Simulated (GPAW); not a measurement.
# Near-edge structure at the Mg K edge of Mg on a Li site in LiB, part 2 of 3

What would an atomic-resolution core-loss or X-ray measurement see at and around this defect? System: Mg on a Li site in LiB.

GPAW 26.7.0; X-ray absorption from dipole matrix elements to empty bands, plane-wave PAW LDA.

So far. Step 3 (Ground state of the crystal): The mesh shows no gap, so the system is treated as a metal and the core electron is put at the Fermi level (neutral cell).

## Step 5: Spectrum with XCH, Mg atom 13

The holes are 6.9 Å apart. In GPAW the data set carries the hole's charge, so charge=0 means a charged cell and charge=-1 a neutral one. The excited electron is kept in the cell, where it fills the lowest empty states and screens the hole. After the field has converged, empty bands are computed with the density fixed and the dipole matrix elements are summed.

The absorber has 3 B at 2.32 Å (trigonal planar; the defect atom itself).

Input file xas.py:

```python
import numpy as np
from ase import Atoms
from ase.parallel import parprint, paropen
from gpaw import GPAW, PW, FermiDirac, Mixer, MixerDif, setup_paths
from gpaw.test import gen
setup_paths.insert(0, '.')
gen('Mg', name='fch1s', xcname='LDA', corehole=(1, 0, 1), write_xml=True)
from gpaw.mpi import world
world.barrier()

atoms = Atoms('B12MgLi11',
    cell=[[0, -6.94501075, 0],
     [6.01455574, -3.47250537, 0],
     [-2.00485191, 3.47250537, 6.19076044]],
    scaled_positions=[[0.1255091, 0.1244909, 0.375],
     [0.4578243, 0.4583333, 0.375],
     [0.2916666, 0.2934802, 0.875],
     [0.7916667, 0.7921757, 0.375],
     [0.6268135, 0.6231865, 0.875],
     [0.9565198, 0.9583334, 0.875],
     [0.0327764, 0.0501146, 0.1248815],
     [0.3834479, 0.3753239, 0.1248815],
     [0.1998854, 0.2172236, 0.6251184],
     [0.7086572, 0.6994431, 0.1248815],
     [0.5505569, 0.5413428, 0.6251185],
     [0.8746761, 0.8665521, 0.6251185],
     [0.7916666, 0.4583334, 0.375],
     [0.1256761, 0.7923427, 0.3770282],
     [0.957361, 0.6240277, 0.872083],
     [0.4576573, 0.1243239, 0.3729718],
     [0.2916666, 0.9583333, 0.875],
     [0.6259723, 0.292639, 0.877917],
     [0.7046415, 0.0262375, 0.1142927],
     [0.0500804, 0.3713082, 0.1142927],
     [0.8786918, 0.1999196, 0.6357073],
     [0.3595708, 0.7167471, 0.1142927],
     [0.2237625, 0.5453585, 0.6357073],
     [0.533253, 0.8904292, 0.6357073]],
    magmoms=[0.0, 0.0, 0.0, 0.0, 0.0, 0.0, 0.0, 0.0, 0.0, 0.0, 0.0, 0.0, 0.5, 0.0, 0.0, 0.0, 0.0, 0.0, 0.0, 0.0, 0.0, 0.0, 0.0, 0.0],
    pbc=True)
atoms.calc = calc = GPAW(legacy_gpaw=True, mode=PW(450), xc='LDA', setups={12: 'fch1s'},
    kpts={'size': (3, 3, 3), 'gamma': True}, occupations=FermiDirac(0.1),
    charge=-1, mixer=MixerDif(0.05, 8, 50), maxiter=150,
    convergence={'density': 0.0001}, txt='scf.txt')
energy = atoms.get_potential_energy() + calc.get_reference_energy()
ef = calc.get_fermi_level()
out = dict(energy=energy, fermi=ef, forces=atoms.get_forces().tolist(), magmoms=atoms.get_magnetic_moments().tolist())
parprint(f'all-electron energy {energy:.4f} eV, Fermi level {ef:.4f} eV')
ev = np.array([[calc.get_eigenvalues(k, s) for k in range(len(calc.get_ibz_k_points()))] for s in range(calc.get_number_of_spins())])
out['homo'], out['lumo'], out['counts'] = ev[ev < ef].max(), ev[ev > ef].min(), sorted(set((ev < ef).sum((0, 2)).tolist()))
out['filled'] = (ev[:, 0] < ef).sum(1).tolist()

from ase.units import Ha
from gpaw.xas import dipole_matrix_elements
nb = int(calc.get_number_of_electrons() / 2) + 122
top, nb = nb, nb + 8 + nb // 12
nscf = calc.fixed_density(kpts={'size': (3, 3, 3), 'gamma': True}, nbands=nb,
    convergence={'bands': top, 'eigenstates': 1e-5}, maxiter=60, txt='nscf.txt')
cell = atoms.cell.array
ops = [cell.T @ U.T @ np.linalg.inv(cell.T) for U in nscf.wfs.kd.symmetry.op_scc]
E = np.arange(-6, 28, 0.1)
fwhm = np.interp(E, [4, 25], [0.9, 3.5])
Y, X, zero, highest = 0, 0, 1e9, 1e9
for spin in range(nscf.get_number_of_spins()):
    wfs = nscf.wfs
    A = dipole_matrix_elements(wfs.setups[12])
    eps = np.zeros((wfs.kd.nibzkpts, nb))
    d = np.zeros((3, A.shape[1], wfs.kd.nibzkpts, nb), complex)
    for kpt in wfs.kpt_u:
        if kpt.s == spin and 12 in kpt.P_ani:
            eps[kpt.k] = kpt.eps_n * Ha
            d[:, :, kpt.k] = (kpt.weight * wfs.nspins / 2) ** 0.5 * np.inner(A, kpt.P_ani[12])
    world.sum(eps)
    world.sum(d)
    T = np.einsum('amkn,bmkn->abkn', d, d.conj()).real
    T = sum(np.einsum('ai,ijkn,bj->abkn', R, T, R) for R in ops) / len(ops)
    empty = eps > ef
    zero, highest = min(zero, eps[empty].min()), min(highest, eps[:, top - 1].min())
    lines = [(eps, T, empty)] if spin == 0 else lines + [(eps, T, empty)]
for eps, T, empty in lines:
    f = np.einsum('aakn->akn', T).reshape(3, -1)
    x = eps.ravel() - zero
    w = np.interp(x, E, fwhm) / 2.35482
    g = np.exp(-0.5 * ((E[:, None] - x) / w) ** 2) / (w * (2 * np.pi) ** 0.5)
    Y = Y + (f * empty.ravel()) @ g.T
    X = X + (f * ~empty.ravel()) @ g.T
out.update(E=E.round(2).tolist(), xas=Y.tolist(), xes=X.tolist(), zero=zero, valid=highest - zero, nk=len(eps), nb=nb)
for i in range(0, len(E), 10):
    parprint(f'{E[i]:7.2f}', *(f'{v:10.3e}' for v in Y[:, i]))
import json
with paropen('out.json', 'w') as f:
    json.dump(out, f)
```

Started as:

```
> OMP_NUM_THREADS=1 mpirun -n 4 gpaw python xas.py
```

Numbers of over 12 decimals in the logs are rounded to 6 here.

What it wrote:

```text
Input parameters:
  charge: -1
  convergence: {density: 0.0001}
  kpts: {gamma: True,
         size: (3, 3, 3)}
  maxiter: 150
  mixer: {backend: pulay,
          beta: 0.05,
          method: difference,
          nmaxold: 8,
          weight: 50}
  mode: {ecut: 450.000000,
         name: pw}
  occupations: {fixmagmom: False,
                name: fermi-dirac,
                width: 0.1}
  setups: {12: fch1s}

Initialize ...

[... PAW data sets ...]

Reference energy: -14258.504221  # eV

Spin-polarized calculation.
Initial magnetic moment: 0.500000

[... convergence settings ...]
Symmetries present (total): 1
  [... symmetry matrices ...]

27 k-points: 3 x 3 x 3 Monkhorst-Pack grid
14 k-points in the irreducible part of the Brillouin zone
       k-points in crystal coordinates                weights
   0:     0.00000000    0.00000000    0.00000000          1/27
   1:     0.00000000    0.00000000    0.33333333          2/27
   2:     0.00000000    0.33333333   -0.33333333          2/27
   3:     0.00000000    0.33333333    0.00000000          2/27
   4:     0.00000000    0.33333333    0.33333333          2/27
   5:     0.33333333   -0.33333333   -0.33333333          2/27
   6:     0.33333333   -0.33333333    0.00000000          2/27
   7:     0.33333333   -0.33333333    0.33333333          2/27
   8:     0.33333333    0.00000000   -0.33333333          2/27
   9:     0.33333333    0.00000000    0.00000000          2/27
          ...
  13:     0.33333333    0.33333333    0.33333333          2/27

Wave functions: Plane wave expansion
  Cutoff energy: 450.000 eV
  Number of coefficients (min, max): 5584, 5618
  Pulay-stress correction: 0.000000 eV/Ang^3 (de/decut=0.000000)
  Using FFTW library
  Wavefunction extrapolation:
    Improved wavefunction reuse through dual PAW basis

Occupation numbers: Fermi-Dirac:
  width: 0.1000  # eV

Eigensolver
   Davidson(niter=2)

Densities:
  Coarse grid: 35*35*40 grid
  Fine grid: 70*70*80 grid
  Total Charge: 0.000000

Density mixing:
  Method: difference
  Backend: pulay
  Linear mixing parameter: 0.05
  old densities: 8
  Width of damping distribution: 1.1
  Damping of long wavelength oscillations: 50

[... Hamiltonian set-up ...]
Number of atoms: 24
Number of atomic orbitals: 100
Number of bands in calculation: 40
Number of valence electrons: 58
Bands to converge: occupied

... initialized

Initializing position-dependent things.

Density initialized from atomic densities
Creating initial wave functions:
  40 bands from LCAO basis set

            B
          Li        Li
            B B Li

            BLi  B
         Lii       Lii
            B B  B
             Mg Li
              B  B
         Li        Li
                 B

Atomic positions and initial magnetic moments

Positions:
   0 B     -0.003062   -0.001768    2.321535    ( 0.0000,  0.0000,  0.0000)
   1 B      2.004852   -3.468970    2.321535    ( 0.0000,  0.0000,  0.0000)
   2 B      0.010908   -0.006297    5.416915    ( 0.0000,  0.0000,  0.0000)
   3 B      4.012765   -6.946779    2.321535    ( 0.0000,  0.0000,  0.0000)
   4 B      1.993945   -3.478803    5.416915    ( 0.0000,  0.0000,  0.0000)
   5 B      4.009704   -6.932416    5.416915    ( 0.0000,  0.0000,  0.0000)
   6 B      0.051048    0.031996    0.773111    ( 0.0000,  0.0000,  0.0000)
[...]
21 Li     4.081775   -4.589249    0.707559    ( 0.0000,  0.0000,  0.0000)
  22 Li     2.005590   -1.240296    3.935512    ( 0.0000,  0.0000,  0.0000)
  23 Li     4.081037   -4.587971    3.935512    ( 0.0000,  0.0000,  0.0000)

Unit cell:
           periodic     x           y           z      points  spacing
  1. axis:    yes    0.000000   -6.945011    0.000000    35     0.1635
  2. axis:    yes    6.014556   -3.472505    0.000000    35     0.1635
  3. axis:    yes   -2.004852    3.472505    6.190760    40     0.1548

[...]
1 B  ( 0.000000,  0.000000,  0.000555)
   2 B  ( 0.000000,  0.000000, -0.000574)
   3 B  ( 0.000000,  0.000000,  0.000555)
   4 B  ( 0.000000,  0.000000, -0.000574)
   5 B  ( 0.000000,  0.000000, -0.000574)
   6 B  ( 0.000000,  0.000000,  0.000675)
   7 B  ( 0.000000,  0.000000,  0.000675)
   8 B  ( 0.000000,  0.000000,  0.000675)
   9 B  ( 0.000000,  0.000000,  0.000675)
  10 B  ( 0.000000,  0.000000,  0.000675)
  11 B  ( 0.000000,  0.000000,  0.000675)
  12 Mg ( 0.000000,  0.000000, -0.023148)
  13 Li ( 0.000000,  0.000000,  0.000128)
  14 Li ( 0.000000,  0.000000, -0.000116)
  15 Li ( 0.000000,  0.000000,  0.000128)
  16 Li ( 0.000000,  0.000000, -0.000218)
  17 Li ( 0.000000,  0.000000, -0.000116)
  18 Li ( 0.000000,  0.000000,  0.000360)
  19 Li ( 0.000000,  0.000000,  0.000360)
  20 Li ( 0.000000,  0.000000,  0.000360)
  21 Li ( 0.000000,  0.000000,  0.000360)
  22 Li ( 0.000000,  0.000000,  0.000360)
  23 Li ( 0.000000,  0.000000,  0.000360)

Energy contributions relative to reference atoms: (reference = -14258.504221)

Kinetic:       +113.783824
Potential:      -95.666136
External:        +0.000000
XC:            -155.539335
Entropy (-ST):   -0.116263
Local:           -0.244394
SIC:             +0.000000
--------------------------
Free energy:   -137.782304
Extrapolated:  -137.724172

Spin contamination: 0.300570 electrons
Showing only first 2 kpts
                      Up                     Down
 Kpt  Band  Eigenvalues  Occupancy  Eigenvalues  Occupancy
  0    27      4.97654    0.00040      4.96819    0.00044
  0    28      5.00175    0.00031      4.96819    0.00044
  0    29      5.07887    0.00014      5.08263    0.00014
  0    30      5.07887    0.00014      5.08263    0.00014

  1    27      3.03741    0.99999      3.03697    0.99999
  1    28      3.25276    0.99992      3.21272    0.99995
  1    29      3.63381    0.99634      3.63612    0.99625
  1    30      5.26788    0.00002      5.23524    0.00003

Fermi level: 4.19445

No gap
No difference between direct/indirect transitions

Forces in eV/Ang:
  0 B     0.69850    0.40328   -0.00001
  1 B     0.00000   -0.80656    0.00000
  2 B    -0.01989    0.01148   -0.00001
  3 B    -0.69850    0.40328    0.00000
  4 B     0.01989    0.01148    0.00000
  5 B    -0.00000   -0.02296    0.00000
  6 B     0.11715    0.06838   -0.24625
[...]
21 Li   -0.01125    0.00657   -0.05262
 22 Li   -0.01132    0.00646    0.05261
 23 Li    0.00007   -0.01303    0.05262
Scalar-relativistic atomic LDA calculation for Mg (Magnesium, Z=12)
Core hole in 1s state (1s occupation: 1.0)
450 radial gridpoints.
|------------------------------------------------|
|------------------------------------------------|
[... the atom generator's iteration count ...]

Energy contributions:
-------------------------
Kinetic:     +150.936470
XC:           -12.517816
Potential:   -289.511143
-------------------------
Total:       -151.092490

state      eigenvalue         ekin         rmax
-----------------------------------------------
1s^1.0 :   -50.674449    69.724812        0.084
2s^2.0 :    -4.035788    10.031038        0.518
2p^6.0 :    -2.903993     9.772171        0.430
3s^2.0 :    -0.536168     1.258278        2.050
3p^0.0 :    -0.343172     0.932201        2.381
-----------------------------------------------
(units: Bohr and Hartree)

Generating PAW setup
Kinetic energy of the core from tauc = 69.854286
Cutoffs:
rc(s)=2.060
rc(p)=2.050
rc(d)=1.960
rc(vbar)=2.000
rc(comp)=1.950
rc(nct)=2.060

Kinetic energy of the core states: 69.724812
Charge: 1.0
Core electrons: 1.0
Valence electrons: 10.0
Pseudo-core charge: 0.000000
Shape function alpha=2.630
Pseudo-electron charge 2.585279
state    eigenvalue         norm
--------------------------------
2s(2) :    -4.035788     0.092931
3s(2) :    -0.536168     1.052414
2p(6) :    -2.903993     0.049098
3p(0) :    -0.343172     1.000690
*d    :     0.000000
--------------------------------

Diagonalizing with gridspacing h=0.050

state   all-electron     PAW
-------------------------------
2s:      -4.035788    -4.036322
2p:      -2.903993    -2.904657
*d:                   -0.118527
*f:                   -0.020612
-------------------------------
all-electron energy -14396.2284 eV, Fermi level 4.1944 eV
  -6.00  6.361e-60  6.361e-60  2.819e-60
  -5.00  1.491e-43  1.491e-43  8.084e-44
  -4.00  3.729e-30  3.729e-30  2.479e-30
  -3.00  9.966e-20  9.966e-20  8.140e-20
  -2.00  2.853e-12  2.853e-12  2.884e-12
  -1.00  8.987e-08  8.987e-08  1.184e-07
  -0.00  4.170e-06  4.170e-06  9.925e-06
[...]
25.00  9.594e-06  9.594e-06  1.366e-05
  26.00  1.101e-05  1.101e-05  1.474e-05
  27.00  1.190e-05  1.188e-05  1.490e-05
[key lines of the parts left out:]
Converged after 19 iterations.
Dipole moment: (0.709544, -1.885507, -0.641597) |e|*Ang
```

Run time: 3.8 min. Hardware: 4 MPI ranks of Arm Neoverse V2, shared host; peak memory 0.66 GiB.

The Mg K spectrum, Mg atom 13, excited-electron core hole (neutral cell) (energy from the lowest empty level; intensity scaled to a mean of 1 over the first 20 eV):

```
E (eV)  isotropic  ε ∥ x  ε ∥ z
  -2.0       0.00   0.00   0.00
  -0.5       0.09   0.07   0.12
   1.0       0.51   0.28   0.98
   2.5       1.32   1.38   1.22
   4.0       1.61   1.61   1.62
   5.5       1.08   1.06   1.10
   7.0       0.91   1.09   0.55
   8.5       1.14   0.80   1.84
  10.0       1.45   1.01   2.32
  11.5       1.83   2.08   1.34
  13.0       1.20   1.51   0.57
  14.5       0.73   0.95   0.28
  16.0       0.50   0.68   0.15
  17.5       0.40   0.45   0.31
  19.0       0.56   0.55   0.56
  20.5       0.63   0.63   0.62
  22.0       0.57   0.52   0.66
  23.5       0.54   0.45   0.71
```

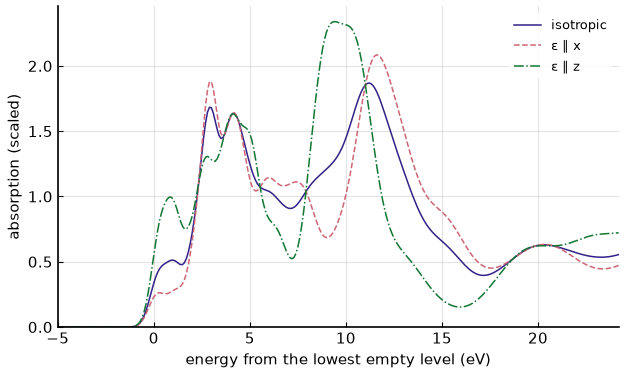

The Mg K edge, Mg atom 13, excited-electron core hole (neutral cell): main maxima at 2.9, 4.2 and 11.2 eV.

Main maxima below 23 eV (height): 2.9 eV (1.68), 4.2 eV (1.64), 11.2 eV (1.87) and 20.3 eV (0.63). A K edge sees empty p states on the absorber.

The total-energy difference is 1295.00 eV. The tabulated edge of the element is 1303 eV. The functional leaves an error in such absolute values: in the free atom LDA prices this hole 6.5 eV below PBE (computed apart), and PBE is itself good to a few eV.

## Step 6: Reference energy of the cell

The absorbing element, whose data set is made anew, changes for the next run, so it gets a reference energy of its own.

Input file scf.py:

```python
import numpy as np
from ase import Atoms
from ase.parallel import parprint, paropen
from gpaw import GPAW, PW, FermiDirac, Mixer, MixerDif, setup_paths
from gpaw.test import gen
setup_paths.insert(0, '.')
gen('B', name='nch1s', xcname='LDA', corehole=(1, 0, 0), write_xml=True)
from gpaw.mpi import world
world.barrier()

atoms = Atoms('B12MgLi11',
    cell=[[0, -6.94501075, 0],
     [6.01455574, -3.47250537, 0],
     [-2.00485191, 3.47250537, 6.19076044]],
    scaled_positions=[[0.1255091, 0.1244909, 0.375],
     [0.4578243, 0.4583333, 0.375],
     [0.2916666, 0.2934802, 0.875],
     [0.7916667, 0.7921757, 0.375],
     [0.6268135, 0.6231865, 0.875],
     [0.9565198, 0.9583334, 0.875],
     [0.0327764, 0.0501146, 0.1248815],
     [0.3834479, 0.3753239, 0.1248815],
     [0.1998854, 0.2172236, 0.6251184],
     [0.7086572, 0.6994431, 0.1248815],
     [0.5505569, 0.5413428, 0.6251185],
     [0.8746761, 0.8665521, 0.6251185],
     [0.7916666, 0.4583334, 0.375],
     [0.1256761, 0.7923427, 0.3770282],
     [0.957361, 0.6240277, 0.872083],
     [0.4576573, 0.1243239, 0.3729718],
     [0.2916666, 0.9583333, 0.875],
     [0.6259723, 0.292639, 0.877917],
     [0.7046415, 0.0262375, 0.1142927],
     [0.0500804, 0.3713082, 0.1142927],
     [0.8786918, 0.1999196, 0.6357073],
     [0.3595708, 0.7167471, 0.1142927],
     [0.2237625, 0.5453585, 0.6357073],
     [0.533253, 0.8904292, 0.6357073]],
    magmoms=[0.0, 0.0, 0.0, 0.0, 0.0, 0.0, 0.0, 0.0, 0.0, 0.0, 0.0, 0.0, 0.5, 0.0, 0.0, 0.0, 0.0, 0.0, 0.0, 0.0, 0.0, 0.0, 0.0, 0.0],
    pbc=True)
atoms.calc = calc = GPAW(legacy_gpaw=True, mode=PW(450), xc='LDA', setups={3: 'nch1s'},
    kpts={'size': (3, 3, 3), 'gamma': True}, occupations=FermiDirac(0.1),
    charge=0, mixer=MixerDif(0.05, 8, 50), maxiter=150,
    convergence={'density': 0.0001}, txt='scf.txt')
energy = atoms.get_potential_energy() + calc.get_reference_energy()
ef = calc.get_fermi_level()
out = dict(energy=energy, fermi=ef, forces=atoms.get_forces().tolist(), magmoms=atoms.get_magnetic_moments().tolist())
parprint(f'all-electron energy {energy:.4f} eV, Fermi level {ef:.4f} eV')
ev = np.array([[calc.get_eigenvalues(k, s) for k in range(len(calc.get_ibz_k_points()))] for s in range(calc.get_number_of_spins())])
out['homo'], out['lumo'], out['counts'] = ev[ev < ef].max(), ev[ev > ef].min(), sorted(set((ev < ef).sum((0, 2)).tolist()))
out['filled'] = (ev[:, 0] < ef).sum(1).tolist()
import json
with paropen('out.json', 'w') as f:
    json.dump(out, f)
```

Started as:

```
> OMP_NUM_THREADS=1 mpirun -n 4 gpaw python scf.py
```

What it wrote:

```text
Input parameters:
  convergence: {density: 0.0001}
  kpts: {gamma: True,
         size: (3, 3, 3)}
  maxiter: 150
  mixer: {backend: pulay,
          beta: 0.05,
          method: difference,
          nmaxold: 8,
          weight: 50}
  mode: {ecut: 450.000000,
         name: pw}
  occupations: {fixmagmom: False,
                name: fermi-dirac,
                width: 0.1}
  setups: {3: nch1s}

Initialize ...

[...]
--------------------------------
2s(2) :    -0.344821     1.005361
*s    :     0.655179
2p(1) :    -0.136481     0.982498
*p    :     0.863519
*d    :     0.000000
--------------------------------

Diagonalizing with gridspacing h=0.050

state   all-electron     PAW
-------------------------------
2s:      -0.344821    -0.345234
2p:      -0.136481    -0.136840
*d:                    0.041809
*f:                    0.072211
-------------------------------
all-electron energy -15691.2311 eV, Fermi level 3.8422 eV
[key lines of the parts left out:]
Converged after 18 iterations.
Dipole moment: (0.646348, -1.578612, -0.500276) |e|*Ang
Free energy:   -116.984360
Fermi level: 3.84216
```

Elapsed: 58 s, on 4 MPI ranks; peak memory 0.43 GiB; 3.9 min of CPU time.

Reference energy: -15691.231 eV with the cores included.

(Part 2 of 3 ends here.)

[Banner, clock and machine lines of the logs are left out without a mark of their own.]

[Logs are printed without paths, hosts, clocks, repeated set-up lines and the standing remarks that a program may print on its own settings, such as how far it seeks lower states.]

[Hosts, paths, dates, database ids (printed as entryN), source tags and the programs' standing remarks are cut or masked in the printed files.]

[Lists of maxima count a maximum above −3 eV only where it reaches 4 % of the highest in the window and stands out from its surroundings by 2 % of it (1.5 % where it reaches 55 %); shoulders and weaker maxima are passed over, and of the rest the first, up to two pre-edge ones and the few strongest are named.]
